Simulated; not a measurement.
# Angle-resolved view of the (100) face of rock-salt HfN (20-atom slab), part 2 of 3

Wanted: the bands by layer, the work function or ionisation potential, and valence spectra of the (100) face of rock-salt HfN (20-atom slab). Spin–orbit coupling is left out of the bands unless a step names it.

DFT, PBEsol, plane-wave PAW, scalar-relativistic; PAW set soft_1.

So far: The starting structure; Relaxing the atoms.

## 2. Relaxing the atoms (continued)

The steps of the relaxation:

```
step  energy less that of the first step (eV)  largest force component (eV/Å)
   1                                   0.0000                          1.7204
   2                                  -0.2458                          0.9430
   3                                  -0.3105                          0.1796
   4                                  -0.3128                          0.0544
   5                                  -0.3133                          0.0191
```

The run keeps the 16 symmetry operations that it works with, so distortions that break them were not tested.

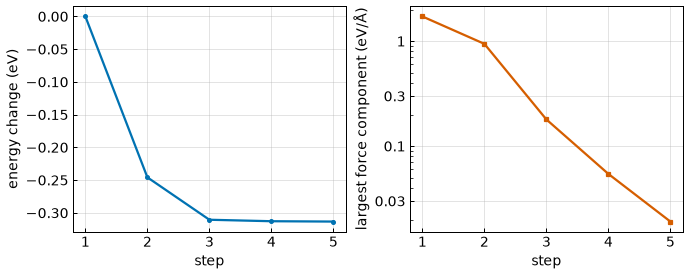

Energy and largest force along the relaxation.

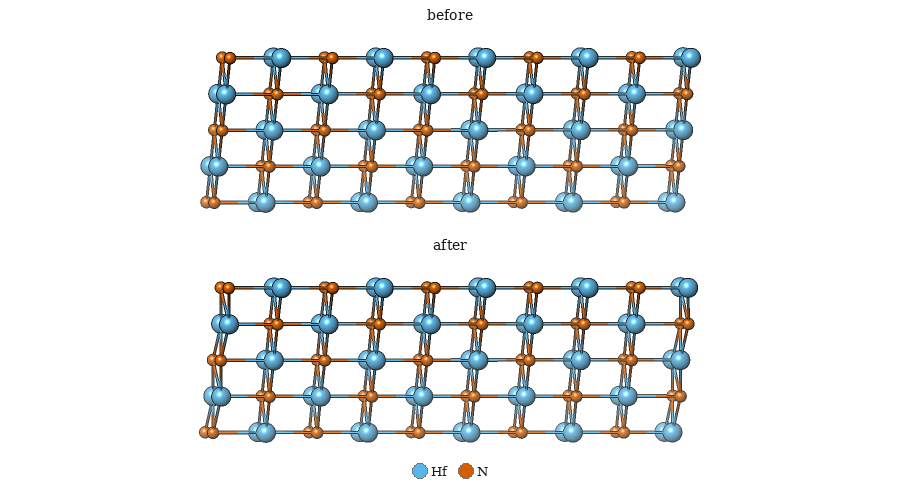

Before and after, at one scale.

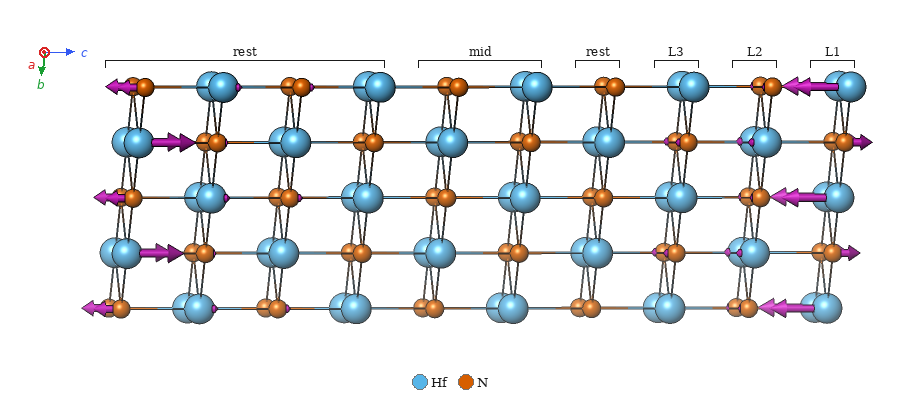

Displacements in the relaxation, exaggerated; the longest in the cell stands for 0.13 Å. 1×2×1 cells are drawn. Some periodic images of atoms are drawn too.

The atoms that moved most (Å):

```
atom     dx     dy      dz  length
 Hf1  0.000  0.000  -0.128   0.128
Hf19  0.000  0.000   0.128   0.128
  N2  0.000  0.000   0.057   0.057
 N20  0.000  0.000  -0.057   0.057
 Hf3  0.000  0.000  -0.018   0.018
Hf17  0.000  0.000   0.018   0.018
 N16  0.000  0.000   0.015   0.015
  N6  0.000  0.000  -0.015   0.015
```

Numbers from this step:

- free energy: -159808.0159 eV
- energy at zero smearing: -159808.0106 eV
- smearing term TS: 0.01059 eV
- Fermi energy: 14.22 eV
- symmetry operations: 16
- work function, upper face: 2.351 eV
- work function, lower face: 2.351 eV

The relaxation ends 16 meV an atom lower, with a largest force component of 0.019 eV/Å on the free atoms.

## 3. Bands by layer

This is the main run. States are solved along the surface zone's path and weighed by where they lie along the normal, since photoemission sees the top layers.

Input file input.yaml:

```yaml
crystal:
  lattice:
    - [3.1904657967, 0.0, 0.0]
    - [-3.1904657967, 3.1904657967, 0.0]
    - [0.0, 0.0, 33.304]
  atoms:
    - { symbol: Hf, position: [1.0, 1.0, 0.8009782168] }
    - { symbol: "N", position: [1.0, 0.5, 0.8065471253] }
    - { symbol: Hf, position: [1.0, 0.5, 0.7365396664] }
    - { symbol: "N", position: [1.0, 1.0, 0.7368193689] }
    - { symbol: Hf, position: [1.0, 1.0, 0.6693172592] }
    - { symbol: "N", position: [1.0, 0.5, 0.6688909249] }
    - { symbol: Hf, position: [1.0, 0.5, 0.601609416] }
    - { symbol: "N", position: [1.0, 1.0, 0.601609416] }
    - { symbol: Hf, position: [1.0, 1.0, 0.533869805] }
    - { symbol: "N", position: [1.0, 0.5, 0.533869805] }
    - { symbol: Hf, position: [1.0, 0.5, 0.466130195] }
    - { symbol: "N", position: [1.0, 1.0, 0.466130195] }
    - { symbol: Hf, position: [1.0, 1.0, 0.398390584] }
    - { symbol: "N", position: [1.0, 0.5, 0.398390584] }
    - { symbol: Hf, position: [1.0, 0.5, 0.3306827408] }
    - { symbol: "N", position: [1.0, 1.0, 0.3311090751] }
    - { symbol: Hf, position: [1.0, 1.0, 0.2634603336] }
    - { symbol: "N", position: [1.0, 0.5, 0.2631806311] }
    - { symbol: Hf, position: [1.0, 0.5, 0.1990217832] }
    - { symbol: "N", position: [1.0, 1.0, 0.1934528747] }
kpoints:
  mp_grid: { grid: [12, 12, 1] }
scf:
  occupations: { method: fermi_dirac, width: 0.02 }
  n_extra_bands: 16
hamiltonian:
  xc: pbesol
  pseudopotentials: { kind: paw, paw: { folder: soft_1 }, xc_functional: pbe }
output:
  forces: true
  write_potential: true
  volumetric_format: []
  dos:
    projected:
      site_lists:
        layer_1: [0, 1]
        layer_2: [2, 3]
        layer_3: [5, 4]
        middle: [8, 9, 10, 11]
        other_layers: [6, 7, 12, 13, 14, 15, 16, 17, 18, 19]
    de: 0.05
    e_range: [-30, 12]
    method: { smearing: { sigma: 0.12, scheme: gaussian } }
  eigenstates:
    kpoints:
      - [0.5, 0.0, 0.0]
      - [0.45, 0.0, 0.0]
      - [0.4, 0.0, 0.0]
      - [0.35, 0.0, 0.0]
      - [0.3, 0.0, 0.0]
      - [0.25, 0.0, 0.0]
      # [... 22 more points ...]
      - [0.07142857, 0.07142857, 0.0]
      - [0.03571429, 0.03571429, 0.0]
    e_range: [-8.0, 6.0]
    unfold:
      supercell_matrix: [[1, 0, 0], [0, 1, 0], [0, 0, 1]]
      layers:
        axis: 3
        edges: [0.078247, 0.297284, 0.39638, 0.60362, 0.702927, 0.926651]
```

The run is started by

```console
dft run input.yaml --threads 4 --pin off --max-ram 11264MiB --backend cpu --events-out ev --progress --plain --runs-dir out
```

Numbers of over 12 decimals in the logs are rounded to 6 here.

Log:

```text
[...]
Crystal: 20 atoms, lattice volume = 339.004 Å³
Basis set: ecut = 420 eV, 6655 PW (Γ), exchange–correlation on 48×64×450 points (8 copies of the dense FFT grid, shifted against one another)
Bands: 171, of which v1, the nominal top of the filled ones, is band 155 counted from 1 (154 counted from 0)
Symmetry: 16 space group operations
[...]
k-points: 28 of 144
[...]
SCF iter   1: F=—  HF=-159827.169854 eV  |F-HF|=—  |Δ(HF+E_count)|=         —  Δρ=1.21e-1  dr2=7.54e1  ethr=3.10e-3  ⟨swp⟩=7.6  Hψ=18093  notcnv=0  defer=67
[...]
SCF iter  14: F=-159808.074177 eV  HF=-159808.074177 eV  |F-HF|=1.72e-8  |Δ(HF+E_count)|=   2.98e-8  Δρ=1.78e-6  dr2=1.92e-8  ethr=3.23e-11  ⟨swp⟩=31.2  Hψ=75632  notcnv=0
SCF 1 converged in 14 iterations: F = -159808.074177 eV  dr2 = 1.92e-8
[...]
NSCF: frozen V_eff on 30 k-points
[...]
SCF converged after 14 iterations
Free energy (F): -159808.074177 eV
[...]
Internal energy: -159808.065460 eV  (E = F + TS)
E sigma→0 (E₀):  -159808.069818 eV
Entropy (-TS):   -0.008717 eV (-0.436 meV/atom)
Fermi energy:    14.224486 eV
[...]
--- Forces (eV/Å), atoms counted from 1 ---
  atom   1  Hf    -0.00000000    -0.00000000    -0.06418705
  atom   2  N      0.00000000     0.00000000    -0.00387535
  atom   3  Hf    -0.00000000    -0.00000000    -0.08121993
  atom   4  N     -0.00000000    -0.00000000     0.07314377
  atom   5  Hf     0.00000000    -0.00000000     0.10302894
  atom   6  N     -0.00000000    -0.00000000    -0.03917755
  atom   7  Hf     0.00000000    -0.00000000    -0.27175321
  atom   8  N      0.00000000    -0.00000000     0.17107576
  atom   9  Hf     0.00000000    -0.00000000     0.11176266
  atom  10  N      0.00000000     0.00000000    -0.07933730
  atom  11  Hf     0.00000000    -0.00000000    -0.11176266
  atom  12  N      0.00000000     0.00000000     0.07933730
  atom  13  Hf     0.00000000    -0.00000000     0.27175321
  atom  14  N      0.00000000    -0.00000000    -0.17107576
  atom  15  Hf     0.00000000    -0.00000000    -0.10302894
  atom  16  N     -0.00000000    -0.00000000     0.03917755
  atom  17  Hf    -0.00000000    -0.00000000     0.08121993
  atom  18  N     -0.00000000    -0.00000000    -0.07314377
  atom  19  Hf    -0.00000000    -0.00000000     0.06418705
  atom  20  N      0.00000000     0.00000000     0.00387535
  max |Σ_I F_I| component: 7.37e-18 eV/Å
--- Band table (eV; the first three rows and the last of 28) ---
  k-point 0: bands = [... 151 lower, 11.5868, 11.5868, 11.5953, 11.5953, 12.0899, 12.6510, 13.1672, 13.5604, ... 12 higher]
  k-point 1: bands = [... 151 lower, 11.3857, 11.5509, 11.8044, 12.1473, 12.5819, 13.0722, 13.5344, 13.8712, ... 12 higher]
  k-point 2: bands = [... 151 lower, 12.2746, 12.4432, 12.7058, 13.0381, 13.4320, 13.8307, 14.0351, 14.0845, ... 12 higher]
  k-point 27: bands = [... 151 lower, 11.0160, 11.5123, 11.5123, 12.4742, 12.4742, 13.5732, 13.5732, 14.7073, ... 12 higher]
```

It took 4.2 min on 4 threads of AMD EPYC 7571, shared host; peak memory 2.7 GiB.

Reading the cycles: dr2 is the Hartree energy of the density residual (eV), the measure of convergence; HF is the Harris–Foulkes estimate of the energy, which meets the free energy F at convergence.

This step gave:

| Property | Result |
| --- | --- |
| free energy | -159808.0742 eV |
| energy at zero smearing | -159808.0698 eV |
| smearing term TS | 0.008717 eV |
| zero of energy | Fermi level |
| share of occupied states in no projected shell | 0.0025 of the occupied states in the window |
| DOS at the Fermi level | 5.603 states/eV/cell |
| work function, upper face | 2.329 eV |
| work function, lower face | 2.329 eV |

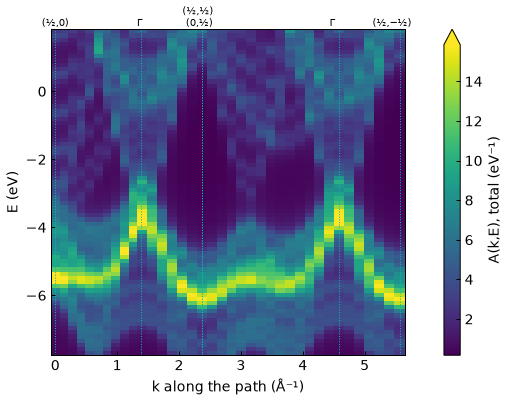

A(k,E), total over k along the path and E. Zero: Fermi level.

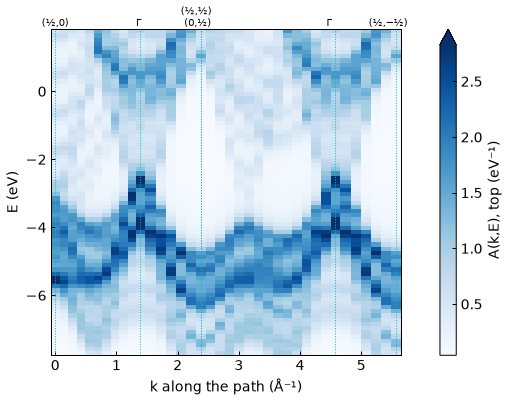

A(k,E), top over k along the path and E. Zero: Fermi level.

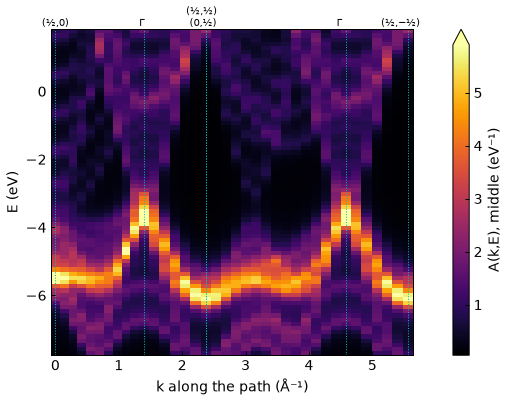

A(k,E), middle over k along the path and E. Zero: Fermi level.

Peaks of A(k,E) at the labelled points: for each region the eleven nearest the zero at most, each over 6 % of that point's highest, and the highest may be left out; weight and spread sum the levels within three half widths or 0.3 eV, so near peaks share levels. Peaks of the spectral function, the first 40 of 85 rows:

```
point  weight on  E (eV)  A (1/eV)  weight near the peak  rms spread of levels (eV)
(½,0)      total    -4.1     8.584                     8                      0.252
(½,0)      total    -3.5     6.384                     8                      0.322
(½,0)      total   -2.72     4.471                     4                      0.248
(½,0)      total   -1.76     3.754                     2                          0
(½,0)      total   -0.66     3.593                     2                          0
(½,0)      total    0.48     3.545                     2                          0
(½,0)      total    1.64     3.545                     2                          0
(½,0)        top   -3.86     1.993                 2.101                       0.28
(½,0)        top   -3.48     1.834                 2.236                      0.301
(½,0)        top   -3.24     1.912                 2.422                      0.379
(½,0)        top   -2.74     1.002                  1.19                      0.233
(½,0)        top   -1.76     0.754                 0.392                          0
(½,0)        top   -0.66     0.705                 0.388                          0
(½,0)        top    0.48     0.681                  0.38                          0
(½,0)        top    1.64      0.69                 0.381                          0
(½,0)     middle   -5.48     7.243                 6.489                      0.288
(½,0)     middle   -4.94     3.221                 5.557                      0.317
(½,0)     middle   -4.06     2.813                 2.611                       0.31
(½,0)     middle   -2.72     1.328                 0.766                      0.163
(½,0)     middle   -1.76     1.236                 0.676                          0
(½,0)     middle   -0.66     1.112                 0.622                          0
(½,0)     middle    0.48     1.052                 0.593                          0
(½,0)     middle    1.64      1.09                 0.622                          0
    Γ      total   -5.74     4.014                     3                      0.235
    Γ      total      -5     3.109                     2                      0.239
    Γ      total   -3.76     21.15                    19                      0.199
    Γ      total   -2.66     10.27                     9                      0.296
    Γ      total   -1.58     2.937                     3                       0.44
    Γ      total   -1.04      3.12                     4                      0.425
    Γ      total   -0.32     5.785                     6                      0.293
    Γ      total    0.14     5.382                     7                      0.352
    Γ      total    0.46     5.099                     6                      0.302
    Γ      total    0.84     4.603                     4                      0.201
    Γ        top   -6.42     0.719                 0.552                      0.192
    Γ        top   -5.76     0.737                  0.44                      0.185
    Γ        top   -4.98     0.796                 0.691                      0.236
    Γ        top    -3.9     3.661                 2.985                      0.206
    Γ        top   -2.64     3.627                 2.557                      0.204
    Γ        top   -1.58     0.632                 0.623                      0.432
    Γ        top   -1.04     0.774                 0.896                      0.388
```

The DOS has structure finer than the step of the table below, so its rows give means over 2 eV, whole bins alone (the curve runs from -19.2 to 1.48 eV). Peaks (eV: height): total -12.5: 451; Hf 4f -12.5: 448; N 2p -5.6: 22.1; Hf 5d -15.7: 3.56, -5.6: 9.47, -0.4: 5.04, 1.2: 6.92; Hf 6s -16.1: 1.36, -12.5: 0.343, -7.1: 1.11, 1.2: 0.718.

* holds the states left over by the projection beside any projected weight of its own. Table of DOS by E, zero at the Fermi level; means over each step; values in states/eV/cell:

```
E (eV)    total   Hf 4f     N 2p    Hf 5d   Hf 6s   Hf 6p*    N 2s
   -18    0.180       0   5.0e-4  0.00197  0.0848  0.00302  0.0891
   -16     8.47   0.156   0.0204     1.65   0.807    0.287    5.53
   -14     1.37  0.0837  0.00485    0.209  0.0624   0.0382   0.972
   -12     70.0    69.5    0.228   0.0982  0.0538   0.0125   0.129
   -10  0.00441       0  0.00202  0.00172  6.4e-4   1.1e-5  2.0e-5
    -8     4.82  0.0402     2.56     1.50   0.572   0.0731  0.0826
    -6     16.7   0.101     10.7     4.83   0.445    0.446   0.176
    -4     8.54  0.0802     5.80     2.34  0.0530    0.214  0.0570
    -2     2.41  0.0148    0.672     1.66  0.0139   0.0382  0.0113
     0     6.31  0.0241     1.07     4.67   0.269    0.200  0.0831
```

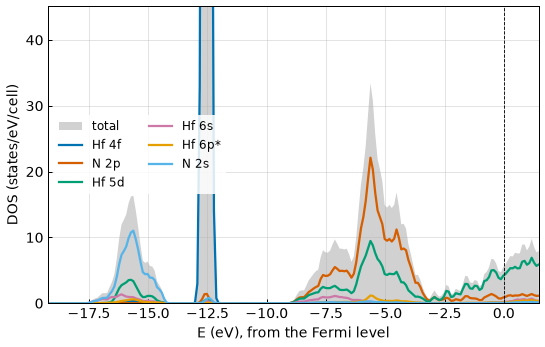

DOS, plotted against E. The peaks of deep states run off the scale.

Sums over each group's atoms; a table of it gives point samples, which can step over narrow peaks. DOS of the group against E, zero at the Fermi level; 7 of 25 lines; values in states/eV:

```
E (eV)  other layers: Hf 4f  middle: Hf 4f  other layers: N 2p  other layers: Hf 5d  layer 2: Hf 4f  layer 3: Hf 4f  layer 1: Hf 4f
 -17.5                    0              0              1.4e-4               5.0e-4               0               0               0
 -15.0               0.0902         0.0306             0.00940                0.548          0.0147         0.00863          0.0412
 -12.5                  161           72.4               0.526                0.225            30.2            35.3            24.1
 -10.0                    0              0                   0                    0               0               0               0
  -7.5               0.0364         0.0168                2.12                 1.17         0.00759         0.00814         0.00382
  -5.0               0.0656         0.0236                5.27                 2.16          0.0107          0.0165         0.00660
  -2.5              0.00627        0.00312               0.318                0.613          8.0e-4         0.00104         0.00175
   0.0               0.0106        0.00457               0.449                 2.22         0.00219         0.00255         0.00150
```

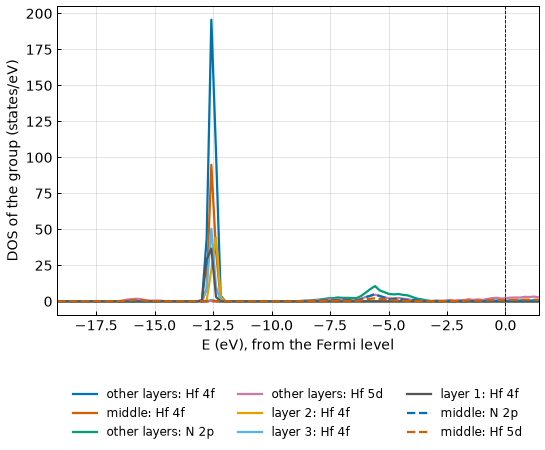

DOS of the group, plotted against E.

This run's widths, added to any smearing of the DOS itself: Gaussian 0.2 eV, Lorentzian 0.2 eV plus 0.05 an eV of depth. The intensity by binding energy, zero at the Fermi level; values in % of the maximum within 13 eV:

```
binding energy (eV)  21.2 eV  40.8 eV  1486.7 eV  2984.3 eV  5414.7 eV
                  0     13.9     12.4      0.458      0.946       1.83
                  2     12.9     12.4      0.438      0.809       1.48
                  4     47.9     62.5      0.754       1.32       2.34
                  6     74.9     74.8       1.34       2.51       4.71
                  8     19.5     19.1       1.22       1.62       2.45
                 10     1.73     3.21       2.92       2.96       3.04
                 12        -     19.0       43.8       43.8       43.9
                 14        -     9.60       8.77       8.90       9.20
                 16        -     18.6       2.49       3.28       4.95
                 18        -     2.07      0.719      0.793      0.960
```

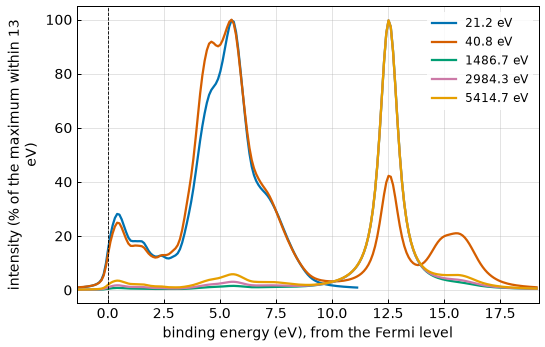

Intensity against binding energy.

Maxima picked by a test of local sharpness, so broad peaks and shoulders can be missing; peaks within 0.45 eV of a curve's cut are left out. Valence peaks, by row:

```
photon energy (eV)  binding energy (eV)  height (% of the maximum within 13 eV)  main shell  its share (%)
              21.2                 5.55                                     100        N 2p          66.51
              21.2                  2.4                                   12.75       Hf 5d          59.47
              21.2                 0.45                                   28.31       Hf 5d          79.25
              40.8                15.55                                   21.02        N 2s          65.28
              40.8                12.55                                    42.5       Hf 4f          88.97
              40.8                  5.5                                     100        N 2p          75.18
              40.8                  4.6                                   91.83        N 2p          76.68
              40.8                 0.45                                   25.06       Hf 5d          69.94
              1487                12.55                                     100       Hf 4f          99.91
              2984                12.55                                     100       Hf 4f          99.81
              5415                12.55                                     100       Hf 4f          99.61
              5415                  5.6                                   5.868       Hf 5d          85.22
```

The planar mean, electrostatic potential oscillates, so the rows of the table below give means over windows of 2.22 Å about each position, cut where the curve ends. Its maxima inside the range that stand out by 2 % of the span (Å: eV): 7.7: -4.05, 9.9: -3.42, 12.1: -3.33, 14.4: -3.32, 16.7: -3.43, 18.9: -3.32, 21.2: -3.33, 23.4: -3.42, 25.6: -4.05. Its minima: 6.5: -16.9, 8.7: -17.5, 11.0: -17.3, 13.3: -17.4, 15.5: -17.4, 17.8: -17.4, 20.0: -17.4, 22.4: -17.3, 24.6: -17.5, 26.8: -16.9.

From the Fermi level. Planar mean, electrostatic potential against z; means over each step:

```
z (Å)  planar mean, electrostatic potential (eV)
 1.11                                       2.33
 3.33                                       2.28
 5.55                                      -4.93
 7.77                                      -10.5
 9.99                                      -10.3
12.21                                      -10.2
14.43                                      -10.2
16.65                                      -10.2
18.87                                      -10.2
21.09                                      -10.2
23.31                                      -10.3
25.53                                      -10.5
27.75                                      -4.97
29.97                                       2.28
32.19                                       2.33
```

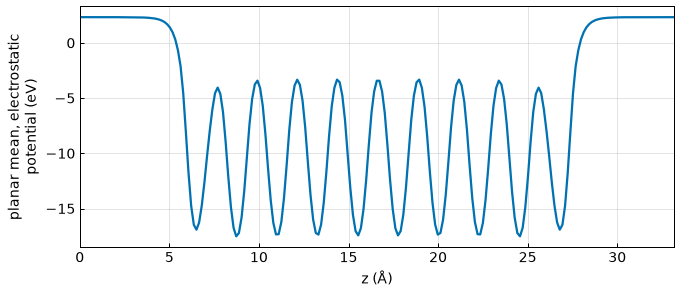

Planar mean, electrostatic potential against z.

The intensity has structure finer than the step of the table below, so its rows give means over 2 eV, whole bins alone (the curve runs from -19.2 to 1.38 eV). Peaks (eV: height): Hf L-beta5 -5.3: 100.0; N K -5.6: 99.5; N K, E along x -5.5: 102; N K, E along y -5.5: 102; N K, E along z -5.6: 94.6.

Shapes are the site's partial DOS without matrix elements, which overweights lines from ligand s bands. The intensity by emission energy less the core level's binding energy, zero at the Fermi level; means over each step; values in % of the unpolarised maximum:

```
emission energy less the core level's binding energy (eV)  Hf L-beta5    N K  N K, E along x  N K, E along y  N K, E along z
                                                      -18        17.5  0.145           0.145           0.145           0.145
                                                      -16        26.2  0.304           0.295           0.295           0.321
                                                      -14        26.3  0.598           0.590           0.590           0.616
                                                      -12        26.6   1.57            1.60            1.60            1.53
                                                      -10        38.0   1.61            1.65            1.65            1.55
                                                       -8        65.7   17.6            18.0            18.0            16.8
                                                       -6        94.8   65.7            66.8            66.8            63.6
                                                       -4        90.5   40.4            39.0            39.0            43.2
                                                       -2        73.1   6.23            6.38            6.38            5.94
                                                        0        54.5   3.81            3.89            3.89            3.54
```

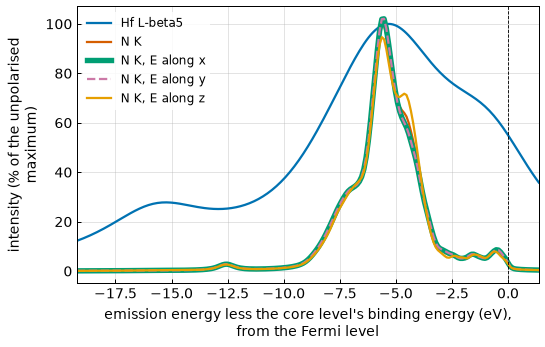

Intensity against emission energy less the core level's binding energy.

[end of part 2 of 3]

[Logs are printed without paths, hosts, clocks, repeated set-up lines and the standing remarks that a program may print on its own settings, such as how far it seeks lower states.]

[Hosts, paths, dates, database ids (printed as entryN), source tags and the programs' standing remarks are cut or masked in the printed files.]

[Maps of the electrostatic potential energy from the program leave out the sawtooth potential of an applied field or a dipole correction, so their vacuum need not be flat; work functions include it.]
